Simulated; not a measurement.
# Vibrational modes of GaN

GaN (space group F4̄3m, No. 216). The arrows show how the atoms move in one of the vibrations at the zone centre; half a period later all arrows turn round. Modes computed with PBEsol by linear response (a plane-wave cutoff of 420 eV and 10 × 10 × 10 k-points).

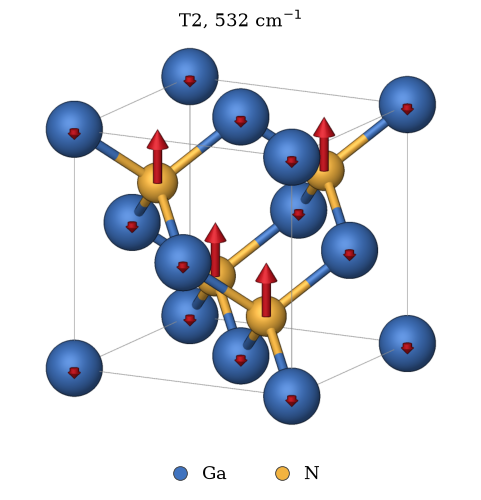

The T2 mode at 532 cm⁻¹ is threefold, so the motion can also point elsewhere; in it the N and Ga atoms move against each other, N 5.0 times as far as Ga, the inverse of their mass ratio. It absorbs infrared light. The electric field that a polar vibration sets up near the zone centre splits off a longitudinal mode at a higher frequency, which isn't drawn here.

Measured cost: 13 s on 4 threads of Intel Xeon Platinum 8488C (Sapphire Rapids), shared host (DFPT phonons, PBEsol, GaN, 2 atoms, k-mesh 10×10×10, cutoff 420 eV).
